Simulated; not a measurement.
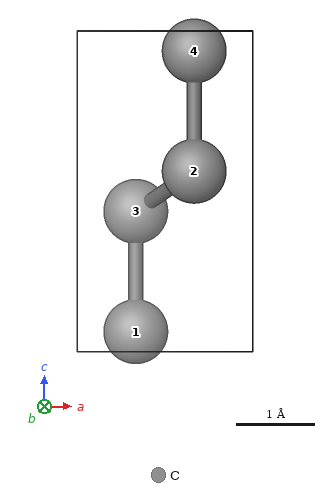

The structure as given in the input (ball-and-stick view of the cell of the calculation, along the b axis; atoms are numbered from 1 in the order of the input).

C: field-gradient calculation

System: C (P6₃/mmc, 4 atoms in the cell).
Method: DFT, PBEsol, PAW with the program's default frozen-core files, scalar-relativistic, no spin polarisation.

The structure derives from an entry of the Crystallography Open Database. It belongs to a series of runs on one base structure; here: equal xx and yy strain of +3 %, PAW files. Figures and captions count atoms from 1; the log counts them from 0 in places.

### Input file
```yaml
crystal:
  lattice:
    - [2.5977618088, 0.0, 0.0]
    - [-1.2988809044, 2.2497277194, 0.0]
    - [0.0, 0.0, 4.1186]
  atoms:
    - { symbol: C, position: [0.3333333333, 0.6666666667, 0.0625] }
    - { symbol: C, position: [0.6666666667, 0.3333333333, 0.5625] }
    - { symbol: C, position: [0.3333333333, 0.6666666667, 0.4375] }
    - { symbol: C, position: [0.6666666667, 0.3333333333, 0.9375] }
kpoints:
  mp_grid: { grid: [16, 16, 9] }
scf:
  occupations: { method: fermi_dirac, width: 0.05 }
hamiltonian:
  xc: pbesol
  pseudopotentials: { kind: paw }
output:
  forces: true
  stress: true
  eigenvalues: true
  efg: { contact_densities: true }
  write_density: true
  write_potential: true
  elf: true
  volumetric_format: npy
```

Launch command:
```bash
dft run input.yaml --threads 1 --pin off --max-ram 6144MiB --backend cpu --events-out ev --progress --plain --runs-dir out
```

### What the program printed
```
Engine: dft, x86_64-unknown-linux-gnu
Pseudopotentials: kind: paw
Pseudopotential: C, paw, valence charge 4, recommended cutoff 420 eV (normal), C.paw
Functional definition: PBEsol
  exchange = pbesol_x
  correlation = pbesol_c
Crystal: 4 atoms, lattice volume = 24.070 Å³
Basis set: ecut = 420 eV, 463 PW (Γ), exchange–correlation on 36×36×60 points (8 copies of the dense FFT grid, shifted against one another)
Bands: 12, of which v1, the nominal top of the filled ones, is band 8 counted from 1 (7 counted from 0)
Symmetry: 24 space group operations
Space group: P63/mmc (ITA 194), of the structure as read, at distance tolerance 2.9e-5 Å
k-points: 150 of 2304
Non-local potential: C, projectors of the file, l = 0: 2, l = 1: 2, l = 2: 1
PAW form: soft (Blöchl's): semilocal exchange-correlation on the pseudo side does not see the compensation charge
PAW frozen core: C, regenerated for the run's functional, and the local potential with it (the file was generated under x = pbe(κ = 0.804, μ = 0.2195149727645171), c = pbe(β = 0.06672455060314922))
PAW one-centre angular grid: C, 110 points (default); XC on 64 Gauss nodes
Initial density: superposition of atomic densities (neutral atoms: chi_scale 0, normalization atom), corrected by the library's trained network
Initial wavefunctions: pseudopotential atomic-orbital guess
Functional: x = pbesol(κ = 0.804, μ = 0.12345679012345678), c = pbesol(β = 0.046)
SCF iter   1: F=—  HF=-986.305656 eV  |F-HF|=—  |Δ(HF+E_count)|=         —  Δρ=5.72e-3  dr2=5.86e-3  ethr=1.77e-3  ⟨swp⟩=5.7  Hψ=10520  notcnv=0
preconditioner: auto → none  [insulator: Δε(μ)=3.372 eV  Ē_g=16.157 eV  σ=0.050 eV  W_gap=1.00  n_scr=2 (ndim 8)  ℏωp=30.3 eV  f_vac=0.000  D(μ)=0.00/eV (n_scr^D=0)  ε∞_Penn≈4.5]
SCF iter   2: F=—  HF=-986.303584 eV  |F-HF|=—  |Δ(HF+E_count)|=   2.07e-3  Δρ=2.13e-3  dr2=7.19e-4  ethr=3.66e-5  ⟨swp⟩=1.9  Hψ=3901  notcnv=0
SCF iter   3: F=—  HF=-986.303397 eV  |F-HF|=—  |Δ(HF+E_count)|=   1.87e-4  Δρ=2.84e-4  dr2=5.51e-6  ethr=4.50e-6  ⟨swp⟩=2.6  Hψ=3119  notcnv=0
SCF iter   4: F=—  HF=-986.303390 eV  |F-HF|=—  |Δ(HF+E_count)|=   7.13e-6  Δρ=2.33e-5  dr2=9.07e-8  ethr=3.44e-8  ⟨swp⟩=1.2  Hψ=1881  notcnv=0
iter 5 did not close the SCF: its close was put off for the readings that it lacked (scf_convergence_deferred on its scf_iter line)
SCF iter   5: F=-986.303390 eV  HF=-986.303390 eV  |F-HF|=1.70e-9  |Δ(HF+E_count)|=   3.03e-8  Δρ=6.37e-6  dr2=4.59e-9  ethr=5.67e-10  ⟨swp⟩=2.7  Hψ=3104  notcnv=0
SCF iter   6: F=-986.303390 eV  HF=-986.303390 eV  |F-HF|=5.00e-12  |Δ(HF+E_count)|=   1.21e-9  Δρ=3.22e-7  dr2=8.00e-12  ethr=2.87e-11  ⟨swp⟩=4.4  Hψ=9121  notcnv=0
SCF 1 converged in 6 iterations: F = -986.303390 eV  dr2 = 8.00e-12
  greatest PAW one-centre occupation: 0.634 electrons in one spin orbital (limit 2), on the C atom at site 3 (counted from 0), in its partial waves of l = 0
```

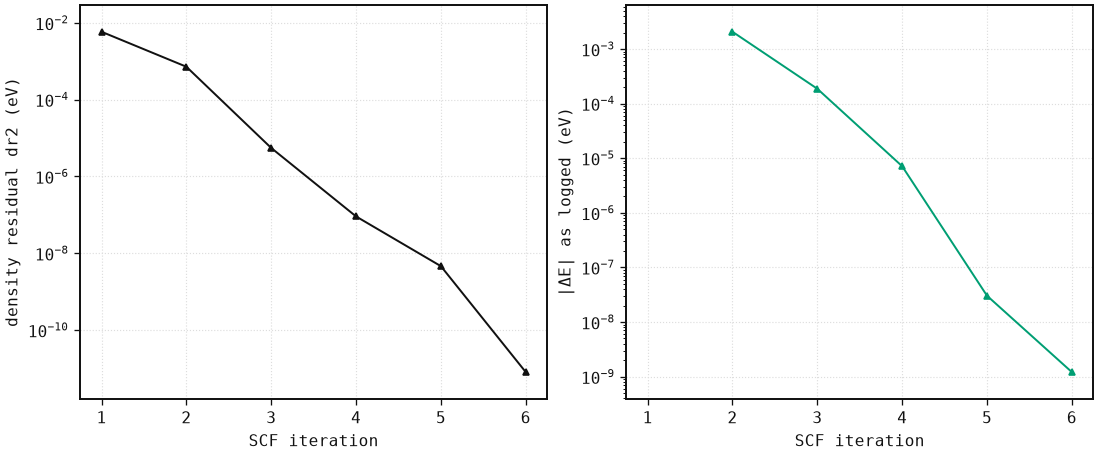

Convergence of the self-consistent field: density residual dr2 and size of the energy change against the SCF iteration. The residual falls at every step.

```
SCF converged after 6 iterations
Free energy (F): -986.303390 eV
Harris-Foulkes:  -986.303390 eV  (|F-HF|=5.00e-12)
Internal energy: -986.303390 eV  (E = F + TS)
E sigma→0 (E₀):  -986.303390 eV
Fermi energy:    14.249979 eV
--- Per-component energies (eV) ---
  E_band       = 57.726241
  E_kinetic    = 360.229941
  E_local      = -254.768260  (includes V_loc(G=0)·N_el)
  E_nonlocal   = 105.521905
  E_hartree    = 55.600643
  E_xc         = -191.414887
  E_vxc        = -238.231119  (∫ρ·V_xc dr)
  E_paw        = -380.606640  (= ΣΔE_a)
  E_vpaw       = -26.227549  (= ΣTr[D̂ρ^β])
  E_aug_tail   = 0.000037  (compensation charges beyond the density's cutoff)
  E_ewald      = -680.950532
  E_core_change = 0.084402  (= ΣΔE_core)
  E_smearing   = -0.000000  (= −TS)
  E_closure    = -0.000000  (closes the sum)
  Σ components = -986.303390   (vs F -986.303390, Δ=0.00e0)
--- Forces (eV/Å), atoms counted from 1 ---
  atom   1  C      0.00000000    -0.00000000    -0.00949354
  atom   2  C     -0.00000000     0.00000000    -0.00949354
  atom   3  C     -0.00000000    -0.00000000     0.00949354
  atom   4  C     -0.00000000     0.00000000     0.00949354
  max |Σ_I F_I| component: 1.30e-16 eV/Å
--- Stress (GPa, compression-positive) ---
      -44.030270      -0.000000      -0.000000
       -0.000000     -44.030270       0.000000
       -0.000000       0.000000      12.117142
  P = ⅓ Tr σ = -25.3145 GPa (-253.145 kbar)
--- PAW observables at the nuclei: V_zz in 10²¹ V/m², potentials from the cell's mean, atoms counted from 1 ---
  atom   1  C  V_zz =    -0.359384   η = 0.0000   by run symmetry: allowed
            electrostatic potential = -417.734107 V   contact ρ = 859.274862 e/Å³
  atom   2  C  V_zz =    -0.359384   η = 0.0000   by run symmetry: allowed
            electrostatic potential = -417.734107 V   contact ρ = 859.274862 e/Å³
  atom   3  C  V_zz =    -0.359384   η = 0.0000   by run symmetry: allowed
            electrostatic potential = -417.734107 V   contact ρ = 859.274862 e/Å³
  atom   4  C  V_zz =    -0.359384   η = 0.0000   by run symmetry: allowed
            electrostatic potential = -417.734107 V   contact ρ = 859.274862 e/Å³
--- Band table (eV; the first three rows and the last of 150) ---
  k-point 0: bands = ["-8.5233", "-2.5267", "-0.6548", "9.1392", "9.1392", "12.0355", "12.5753", "12.5753", "16.7918", "16.7918", "18.7287", "18.8654"]
  k-point 1: bands = ["-8.4372", "-3.2744", "0.2317", "9.2092", "9.2092", "11.6149", "12.3938", "12.3938", "16.9782", "16.9782", "18.7445", "18.9145"]
  k-point 2: bands = ["-8.1791", "-4.4116", "1.7811", "9.4185", "9.4185", "10.4937", "11.9372", "11.9372", "17.4612", "17.4612", "18.7893", "19.0000"]
  k-point 149: bands = ["-1.3796", "-0.9948", "0.4312", "0.8066", "3.3403", "4.0404", "8.5170", "8.6959", "20.2975", "20.3620", "21.0210", "22.7973"]
```

### File rho_z.tsv
```
# z_ang	rho[e/angstrom^3]
# format = dft-planar-average/11
# lattice	2.597761809	0.000000000	0.000000000
# lattice	-1.298880904	2.249727719	0.000000000
# lattice	0.000000000	0.000000000	4.118600000
# sites	4
# site	6	0.000000000	1.499818480	0.257412500
# site	6	1.298880904	0.749909240	2.316712500
# site	6	0.000000000	1.499818480	1.801887500
# site	6	1.298880904	0.749909240	3.861187500
0.000000	1.026137e0
0.137287	9.799797e-1
0.274573	8.643508e-1
0.411860	7.268365e-1
0.549147	6.011041e-1
0.686433	4.975621e-1
0.823720	4.215891e-1
0.961007	3.809361e-1
1.098293	3.809361e-1
1.235580	4.215891e-1
1.372867	4.975621e-1
1.510153	6.011041e-1
1.647440	7.268365e-1
1.784727	8.643508e-1
1.922013	9.799797e-1
2.059300	1.026137e0
2.196587	9.799797e-1
2.333873	8.643508e-1
2.471160	7.268365e-1
2.608447	6.011041e-1
2.745733	4.975621e-1
2.883020	4.215891e-1
3.020307	3.809361e-1
3.157593	3.809361e-1
3.294880	4.215891e-1
3.432167	4.975621e-1
3.569453	6.011041e-1
3.706740	7.268365e-1
3.844027	8.643508e-1
3.981313	9.799797e-1
```

### File v_z.tsv
```
# z_ang	v_es[eV]	v_tot[eV]
# format = dft-planar-average/11
# xc	pbesol
# density_cutoff_ev	1680
# datasets	C=:simpson_from_first_knot:soft:shift=-124771
# lattice	2.597761809	0.000000000	0.000000000
# lattice	-1.298880904	2.249727719	0.000000000
# lattice	0.000000000	0.000000000	4.118600000
# sites	4
# site	6	0.000000000	1.499818480	0.257412500
# site	6	1.298880904	0.749909240	2.316712500
# site	6	0.000000000	1.499818480	1.801887500
# site	6	1.298880904	0.749909240	3.861187500
0.000000	-7.048883e0	-2.246434e1
0.137287	-6.301463e0	-2.152119e1
0.274573	-4.090969e0	-1.877084e1
0.411860	-9.182458e-1	-1.475050e1
0.549147	2.703562e0	-1.016155e1
0.686433	6.432246e0	-5.506569e0
0.823720	9.515198e0	-1.683125e0
0.961007	1.109079e1	1.817639e-1
1.098293	1.109079e1	1.817639e-1
1.235580	9.515198e0	-1.683125e0
1.372867	6.432246e0	-5.506569e0
1.510153	2.703562e0	-1.016155e1
1.647440	-9.182458e-1	-1.475050e1
1.784727	-4.090969e0	-1.877084e1
1.922013	-6.301463e0	-2.152119e1
2.059300	-7.048883e0	-2.246434e1
2.196587	-6.301463e0	-2.152119e1
2.333873	-4.090969e0	-1.877084e1
2.471160	-9.182458e-1	-1.475050e1
2.608447	2.703562e0	-1.016155e1
2.745733	6.432246e0	-5.506569e0
2.883020	9.515198e0	-1.683125e0
3.020307	1.109079e1	1.817639e-1
3.157593	1.109079e1	1.817639e-1
3.294880	9.515198e0	-1.683125e0
3.432167	6.432246e0	-5.506569e0
3.569453	2.703562e0	-1.016155e1
3.706740	-9.182458e-1	-1.475050e1
3.844027	-4.090969e0	-1.877084e1
3.981313	-6.301463e0	-2.152119e1
```

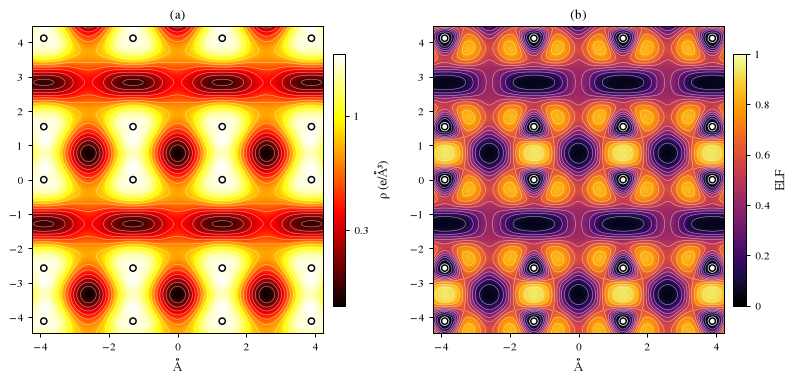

(a) valence charge density (pseudo); (b) ELF on the (100) plane of the conventional cell. Circles mark the nuclei in the plane (C). The section cuts through C sites. Away from the nuclei the density in this plane falls to 0.13 e/Å³ at its lowest. In a PAW calculation such maps are meaningful between the atoms, not at the nuclei.

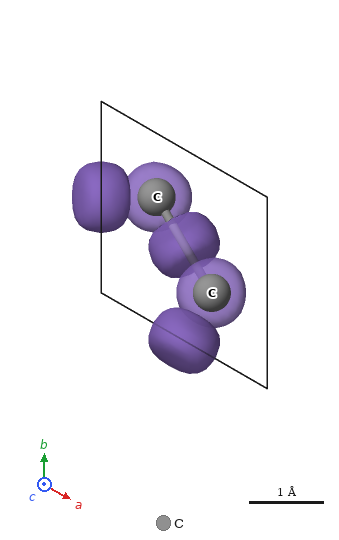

Isosurface of the ELF at 0.75 (purple), seen along the c axis. Only the valence region is drawn (cores and ρ < 0.01 e/Å³ removed). Sticks mark near contacts. The outline is the cell set on symmetry axes. The ELF exceeds this value in eight regions between bonded C–C atoms (shared pairs), counted in one cell of 4 atoms.  Values along the shortest contacts: C–C (1.54 Å): the ELF peaks at about 0.95 between the atoms (localised, shared-pair bonding). C–C (1.59 Å): the ELF peaks at about 0.95 between the atoms (a covalent bond).

### Key numbers

```tsv
quantity	value
outcome	converged
space group (tolerance 0.01 Å)	P6₃/mmc (194)
electrons treated	16
free energy	−986.3034 eV
Fermi energy	14.250 eV
gap on the k-point mesh	3.40 eV
pressure	−25.31 GPa
field gradient V_zz (10²¹ V/m²)	C −0.36, C −0.36, C −0.36, C −0.36
largest force (length of the vector)	0.009 eV/Å
hardware	1 thread of Intel Xeon (Granite Rapids), 64 GiB of memory available, shared host
wall time	2.1 s
peak memory	0.34 GiB
```
